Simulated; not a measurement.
**C₂+ (doublet): inputs that go wrong**

4 inputs are run for C₂+ (doublet) as typed; the log has to tell whether the result can be used and what must change.

Computed with an electronic-structure code, Gaussian basis. Level: the settings change from run to run.

**1. The geometry**

The geometry is a PBE0/def2-TZVP stationary point (not a proven minimum) of the parent state, kept for this charge and spin.

2 atoms, charge 1, spin multiplicity 2.

Atoms are counted from 1 here; the program's logs count them from 0.

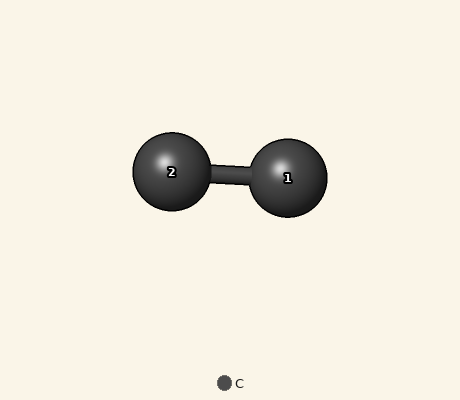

The geometry (carbon dark grey); atoms are numbered from 1 in the order of the file.

**2. Attempt 1**

in.yaml

```yaml
crystal:
  periodic: [false, false, false]
  atoms:
    - {symbol: C, position_ang: [0.300000, 0.050000, 1.246204]}
    - {symbol: C, position_ang: [0.000000, 0.000000, 1.246204]}
basis:
  gaussian: {orbitals: 6-31G, fitting: {mean_field: def2-universal-jkfit}}
total_charge: 1
magnetization: {spin_polarized: false, initial_magnetization: 1}
correlation: {method: bccd_t, electrons: outside_noble_gas}
```

Started as:

```sh
dft run in.yaml --threads 1 --pin off --events-out ev --progress --plain --max-ram 2176MiB
```

Standard output:

```text
Functional definition: HF
  name "HF"
  cite "Fock, Z. Phys. 61, 126 (1930) doi:10.1007/BF01340294"
  parent pbe
  exchange = exact_x
  correlation = 0
150 factors; integrals over basis functions are off by at most 6.3e-3 eV
mean field evaluation 1: about -1613.1014 eV, gradient 1.4e1 eV
mean field evaluation 2: about -1613.5948 eV, gradient 2.0e0 eV
mean field evaluation 4: about -1613.6069 eV, gradient 2.1e-1 eV
mean field evaluation 8: about -1613.1014 eV, gradient 1.4e1 eV
mean field -1613.60701970 eV, -59.2989642318 hartree, gradient 2.8e-7 eV, S^2 0.750000; 0 other end points of the search recorded, 0 dependent functions left out
mean field evaluation 16: about -1613.6881 eV, gradient 9.0e-5 eV
2 core orbitals not correlated: weight in the atoms' cores, before any rotation towards them, 0.997 or more for the frozen orbitals, at most 0.003 for the correlated occupied ones
reference -1613.60701970 eV, -59.2989642318 hartree; 4, 3 occupied and 12, 13 virtual orbitals, 150 factors
second order -1.32804160 eV of doubles, -0.05871692 eV of singles
cycle   1  -1.53429905 eV  change   -1.5e-1 eV  update   1.5e-2
cycle   2  -1.56418090 eV  change   -3.0e-2 eV  update   3.8e-3
cycle   3  -1.56490321 eV  change   -7.2e-4 eV  update   5.8e-4
cycle   4  -1.56486654 eV  change    3.7e-5 eV  update   8.5e-5
cycle   5  -1.56486525 eV  change    1.3e-6 eV  update   1.0e-5
cycle   6  -1.56486464 eV  change    6.1e-7 eV  update   1.7e-6
perturbative correction -0.00545236 eV, -0.0002003706 hartree
Total energy: -1615.17733670 eV, -59.3566723172 hartree
```

It took 0.33 s on 1 thread of Arm Neoverse V1, shared host.

Diagnosis: The run converged, which proves nothing about the input. One atom lies on top of another. The shortest distance is 0.30 Å, against 1.25 Å in the geometry of step 1. Its energy belongs to another geometry. To mend it, restore its position.

**3. Attempt 2**

in.yaml

```yaml
crystal:
  periodic: [false, false, false]
  atoms:
    - {symbol: C, position_ang: [0.000000, 0.000000, 0.000000]}
    - {symbol: C, position_ang: [0.000000, 0.000000, 1.246204]}
basis:
  gaussian: {orbitals: "6-31G*"}
total_charge: 1
magnetization: {spin_polarized: false, initial_magnetization: 2}
hamiltonian: {xc: {name: r2SCAN}}
correlation: {method: ccsd, electrons: all}
scf: {lower_state_search: off}
```

Same command.

Standard output:

```text
Error: a molecule whose nuclei and cores have a total charge of 12 cannot have a net charge of 1 together with 2 unpaired electrons
```

Run time: 0.03 s. Hardware: 1 thread of Arm Neoverse V1, shared host.

What is wrong: The run was refused. The number of unpaired electrons doesn't fit the electron count. Cure: make charge and initial_magnetization agree.

**4. Attempt 3**

in.yaml

```yaml
crystal:
  periodic: [false, false, false]
  atoms:
    - {symbol: C, position_ang: [0.000000, 0.000000, 0.000000]}
    - {symbol: C, position_ang: [0.000000, 0.000000, 1.246204]}
basis:
  gaussian: {orbitals: x2c-TZVPPall}
total_charge: 1
magnetization: {spin_polarized: false, initial_magnetization: 1}
correlation: {method: sc_nevpt2, electrons: outside_noble_gas, active_space: {window: {electrons: 4, orbitals: 3}}}
accuracy: high
scf: {lower_state_search: light}
```

Same command.

Standard output:

```text
Functional definition: HF
  name "HF"
  cite "Fock, Z. Phys. 61, 126 (1930) doi:10.1007/BF01340294"
  parent pbe
  exchange = exact_x
  correlation = 0
880 factors; integrals over basis functions are off by at most 3.6e-9 eV
mean field evaluation 1: about -2041.2046 eV, gradient 1.0e1 eV
mean field evaluation 2: about -2041.2138 eV, gradient 1.0e1 eV
mean field evaluation 4: about -2041.4274 eV, gradient 5.4e-1 eV
mean field evaluation 8: about -2041.4286 eV, gradient 2.0e-4 eV
mean field evaluation 16: about -2041.4680 eV, gradient 6.0e-1 eV
mean field evaluation 32: about -2041.6544 eV, gradient 1.4e0 eV
mean field evaluation 64: about -2041.7103 eV, gradient 2.7e-8 eV
mean field evaluation 96: about -2041.1531 eV, gradient 1.4e1 eV
mean field evaluation 128: about -2041.4286 eV, gradient 2.4e-8 eV
mean field evaluation 160: about -2042.0792 eV, gradient 3.5e-1 eV
mean field evaluation 192: about -2041.4301 eV, gradient 4.6e-1 eV
mean field evaluation 224: about -2041.8745 eV, gradient 4.1e-4 eV
mean field -2042.08774238 eV, -75.0453403557 hartree, gradient 4.3e-9 eV, S^2 0.750000; 19 other end points of the search recorded, 0 dependent functions left out
mean field evaluation 256: about -2041.8733 eV, gradient 1.4e-1 eV
reference -2041.87446654 eV, -75.0375026133 hartree; 6, 5 occupied and 56, 57 virtual orbitals, 880 factors
Error: 4 electrons in 3 orbitals form no window around the highest filled level of the reference
```

Wall time 2.4 s (1 thread of Arm Neoverse V1, shared host).

What is wrong: The run stopped with an error. The active window can't be built from these electrons and orbitals. Fix: choose counts that fit the spin, the electrons and the basis.

**5. Attempt 4**

in.yaml

```yaml
crystal:
  periodic: [false, false, false]
  atoms:
    - {symbol: C, position_ang: [0.000000, 0.000000, 0.000000]}
    - {symbol: C, position_ang: [0.000000, 0.000000, 1.246204]}
basis:
  gaussian: {orbitals: 6-31G}
total_charge: 1
magnetization: {spin_polarized: false, initial_magnetization: 1}
correlation: {method: fic_mrcisd_q, electrons: outside_noble_gas, active_space: {window: {electrons: 3, orbitals: 3}, states: [{multiplicity: 2, weights: [1, 1]}], root: 5}}
accuracy: high
```

Launched as before.

Standard output:

```text
Error: the active space averages no state 5, counted from zero
```

Wall time 0.03 s (1 thread of Arm Neoverse V1, shared host).

**Diagnosis.** The run was refused. The root asked for lies beyond the states averaged. To mend it, average more states or name a lower root.

**6. Summary**

| attempt | level | ended | cause | time |
| --- | --- | --- | --- | --- |
| 1 | BCCD(T) on ROHF/6-31G | converged | one atom lies on top of another | 0.33 s |
| 2 | CCSD/6-31G* | refused | the number of unpaired electrons doesn't fit the electron count | 0.03 s |
| 3 | NEVPT2(4,3)/x2c-TZVPPall | stopped by an error | the active window can't be built from these electrons and orbitals | 2.4 s |
| 4 | MRCISD+Q(3,3)/6-31G | refused | the root asked for lies beyond the states averaged | 0.03 s |

1 converged, 2 refused, 1 stopped by an error. The input that converges on a wrong geometry or spin is the dangerous one: no error points at it, so geometry and ⟨S²⟩ have to be checked.
